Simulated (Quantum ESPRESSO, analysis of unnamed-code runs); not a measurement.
# Vibrations at N_C in SiC (P6_3mc) from displaced atoms (Quantum ESPRESSO), part 2 of 2

Aim: the highest vibrational modes at N_C in SiC (P6_3mc), charge 0, from forces under small displacements. Model: a cell of 108 host atoms with 1 C taken out and 1 N put in.

Quantum ESPRESSO 7.5; Quantum ESPRESSO plane-wave DFT, PBE, GBRV 1.5 PBE potentials; relaxation and finite-displacement force constants of a defect supercell.

So far: The starting structure; Relaxation.

## 3. Displaced atoms

Level of this step: Quantum ESPRESSO plane-wave DFT, PBE, GBRV 1.5 PBE potentials; single point of a defect supercell with one atom displaced (Quantum ESPRESSO).

Forces at +u and −u give one row of force constants by a central difference; the threshold is tighter, since small differences of forces are read.

5 atoms, the light atom and those nearest to it (Si51, Si53, N59, Si89 and Si101) are moved by ±0.015 Å along x, y and z, one at a time: 30 runs. The first:

The input, pw.in:

```
&CONTROL
  calculation = 'scf'
  prefix = 'pwscf'
  outdir = './tmp'
  pseudo_dir = './pseudo'
  tprnfor = .true.
  disk_io = 'low'
/
&SYSTEM
  ibrav = 0
  A = 9.28191575
  nat = 108
  ntyp = 3
  ecutwfc = 45
  ecutrho = 360
  nbnd = 225
  occupations = 'smearing'
  smearing = 'fd'
  degauss = 0.00073499
  nspin = 2
  starting_magnetization(1) = 0.125
  starting_magnetization(2) = 0.125
  starting_magnetization(3) = 0.1
  tot_magnetization = 1
  nosym = .true.
/
&ELECTRONS
  conv_thr = 2d-09
  electron_maxstep = 100
  mixing_beta = 0.3
  startingpot = 'file'
  startingwfc = 'file'
/
ATOMIC_SPECIES
Si    28.0850 si_pbe_v1.uspp.F.UPF
C     12.0110 c_pbe_v1.2.uspp.F.UPF
N     14.0070 n_pbe_v1.2.uspp.F.UPF
CELL_PARAMETERS alat
   1.0000000002    0.0000000000    0.0000000000
  -0.5000000001    0.8660254220    0.0000000000
   0.0000000000    0.0000000000    1.6355445172
ATOMIC_POSITIONS alat
Si    -0.0005640283    0.1922722577    1.3623941363
Si     0.1666348340    0.0959261790    0.5451492384
[... 48 atom lines left out ...]
Si     0.3347154305    0.3847598744    1.0955335373
[... 1 atom line left out ...]
Si     0.1636568197    0.2870132761    0.8170182996
[... 5 atom lines left out ...]
N      0.3331193839    0.3847911400    0.8869283659
[... 29 atom lines left out ...]
Si     0.5025787192    0.2870166577    0.8170760307
[... 3 atom lines left out ...]
C      0.4994677021    0.4807324266    1.1561216460
[... 7 atom lines left out ...]
Si     0.3331022608    0.5803278077    0.8170561390
[... 6 atom lines left out ...]
C      0.3328031753    0.7695126126    0.0677240348
K_POINTS gamma
```

Command:

```sh
$ OMP_NUM_THREADS=1 mpirun -n 4 pw.x -in pw.in > pw.out
```

Output:

```text
[shortened: banners, details of potentials and solvers, and blank lines are left out]
[banner, memory and clock lines left out]
     gamma-point specific algorithms are used
     one sub-group per band group will be used
     bravais-lattice index     =            0
     lattice parameter (alat)  =      17.5403  a.u.
     unit-cell volume          =    7643.6797 (a.u.)^3
     number of atoms/cell      =          108
     number of atomic types    =            3
     number of electrons       =       433.00 (up: 217.00, down: 216.00)
     number of Kohn-Sham states=          225
     kinetic-energy cutoff     =      45.0000  Ry
     charge density cutoff     =     360.0000  Ry
     scf convergence threshold =      2.0E-09
     mixing beta               =       0.3000
     number of iterations used =            8  plain     mixing
     Exchange-correlation= SLA  PW   PBE  PBE
                           (   1   4   3   4   0   0   0)
     crystal axes: (cart. coord. in units of alat)
[...]
total energy              =   -1147.97548337 Ry
     estimated scf accuracy    <       0.00295803 Ry
     total magnetization       =     1.00 Bohr mag/cell
[...]
iteration # 10     ecut=    45.00 Ry     beta= 0.30
[...]
k = 0.0000 0.0000 0.0000 ( 19510 PWs)   bands (ev):
    -6.9058  -5.8227  -5.4038  -5.2436  -4.1599  -4.1575  -4.1149  -4.1146
[...]
k = 0.0000 0.0000 0.0000 ( 19510 PWs)   bands (ev):
    -6.8301  -5.8127  -5.3936  -5.2252  -4.1429  -4.1404  -4.1052  -4.1051
[...]
the spin up/dw Fermi energies are    11.8799    9.9667 ev
!    total energy              =   -1147.97601362 Ry
     estimated scf accuracy    <          7.9E-10 Ry
[...]
total magnetization       =     1.00 Bohr mag/cell
     absolute magnetization    =     1.22 Bohr mag/cell
     convergence has been achieved in  10 iterations
     Forces acting on atoms (cartesian axes, Ry/au):
     atom    1 type  1   force =     0.00005723   -0.00012395   -0.00011057
[...]
Total force =     0.017847     Total SCF correction =     0.000052
```

Force on N59 when it is itself moved (eV/Å):

```csv
move,Fx,Fy,Fz
−x,0.2070,0.0012,-0.0046
+x,-0.2094,0.0014,-0.0044
−y,-0.0013,0.2024,-0.0048
+y,-0.0011,-0.2154,-0.0042
−z,-0.0013,-0.0028,0.1966
+z,-0.0012,-0.0023,-0.2206
```

## 4. The modes

The force constants among the moved atoms are symmetrised, corrected on the diagonal by the sum over all atoms, weighted by the masses and diagonalised.

Frequencies (cm⁻¹): 325, 331, 332, 446, 453, 453, 465, 465, 492, 492, 495, 515, 575, 582, 582.

The highest, neighbours within 1.3 cm⁻¹ together:

| mode (cm⁻¹) | modes | mostly on | share |
| --- | --- | --- | --- |
| 582 | 2 | N59 | 0.54 |
| 575 | 1 | N59 | 0.60 |
| 515 | 1 | 4 Si atoms | 1.00 |
| 495 | 1 | 3 Si atoms | 1.00 |
| 492 | 2 | 4 Si atoms | 0.97 |
| 465 | 2 | 4 Si atoms | 0.97 |
| 453 | 2 | 3 Si atoms | 0.66 |
| 446 | 1 | 4 Si atoms | 0.68 |

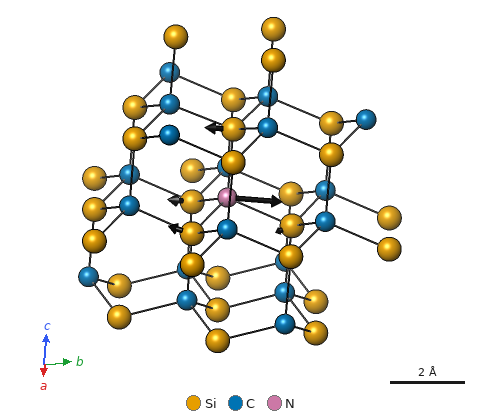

Displacements in the mode at 582 cm⁻¹; arrows are exaggerated.

With one mass changed (modes that lie mostly on that atom and can be followed):

```csv
atom,new mass (u),mode (cm⁻¹),with the new mass (cm⁻¹),old over new
N59,15.000,582,572,1.017
N59,15.000,582,572,1.017
N59,15.000,574,564,1.020
```

## 5. Results

| Quantity | Value |
| --- | --- |
| atoms displaced | 5 |
| highest modes | 582 (2 modes), 575, 515, 495 cm⁻¹ |
| highest mode lies on | N59, share 0.54 |

In words: The highest mode lies at 582 cm⁻¹, with a share of 0.54 on N59. In the relaxed cell the nearest neighbours of N59 are Si101 at 1.93 Å, Si89 at 1.93 Å and Si53 at 1.93 Å. A mass of 15.00 u on N59 moves the 582 cm⁻¹ mode to 572 cm⁻¹, a ratio of 1.017 against 1.035 for the atom alone on a fixed wall. The host's spectrum isn't part of this session; modes inside it are discrete here only because the other atoms are held. Limits: harmonic modes at zero temperature, one cell at the zone centre, and PBE's own bond lengths, which move frequencies by a few per cent; hydrogen in a bridge or a short hydrogen bond is strongly anharmonic, and modes on the outer displaced atoms depend on the cut.

[Logs are printed without paths, hosts, clocks, repeated set-up lines and the standing remarks that a program may print on its own settings, such as how far it seeks lower states.]

[Hosts, paths, dates, database ids (printed as entryN), source tags and the programs' standing remarks are cut or masked in the printed files.]
